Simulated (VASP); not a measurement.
```
C
1.0
     2.45891    0.00000    0.00000
    -1.22945    2.12948    0.00000
     0.00000    0.00000   10.82092
C
6
Direct
  0.66667 0.33333 0.16669
  0.33333 0.66667 0.50003
  0.00000 0.00000 0.83336
  0.00000 0.00000 0.16664
  0.66667 0.33333 0.49997
  0.33333 0.66667 0.83331
```

Space group R-3m.

The calculation used Kohn-Sham DFT of a periodic cell, PBEsol, VASP PAW PBE potentials, recommended (VASP 6.6.1).

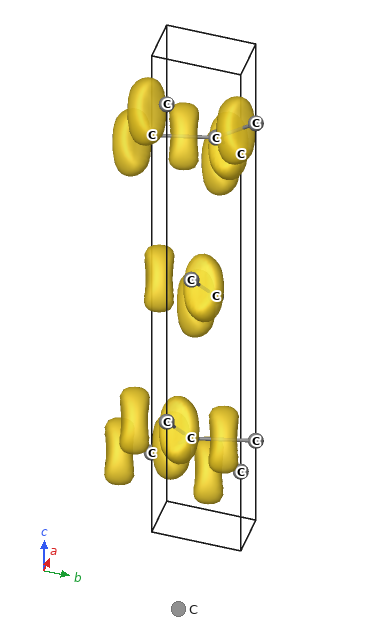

C. Isosurface of the ELF at 0.75 (yellow), seen at an oblique angle. Core shells and regions of very low density are left out. Sticks mark near contacts.

Core electrons are frozen (PAW), and the valence fields are smoothed inside the atomic spheres.

**What do the ELF domains correspond to?**

At this value the surface marks out nine regions between bonded C–C atoms (shared pairs), counted in one cell of 6 atoms. Regions shared between cells count once.

Values along the shortest contacts:
C–C (1.42 Å): the ELF peaks at about 0.95 between the atoms (localised, covalent bonding).

The PBEsol single point behind this (2 atoms in its input) took 2.4 min of wall time on one MPI rank of Intel Xeon Platinum 8488C (Sapphire Rapids). The command was `mpirun -np 1 vasp_std > vasp.out`. The host was shared with other jobs, which can slow a run.
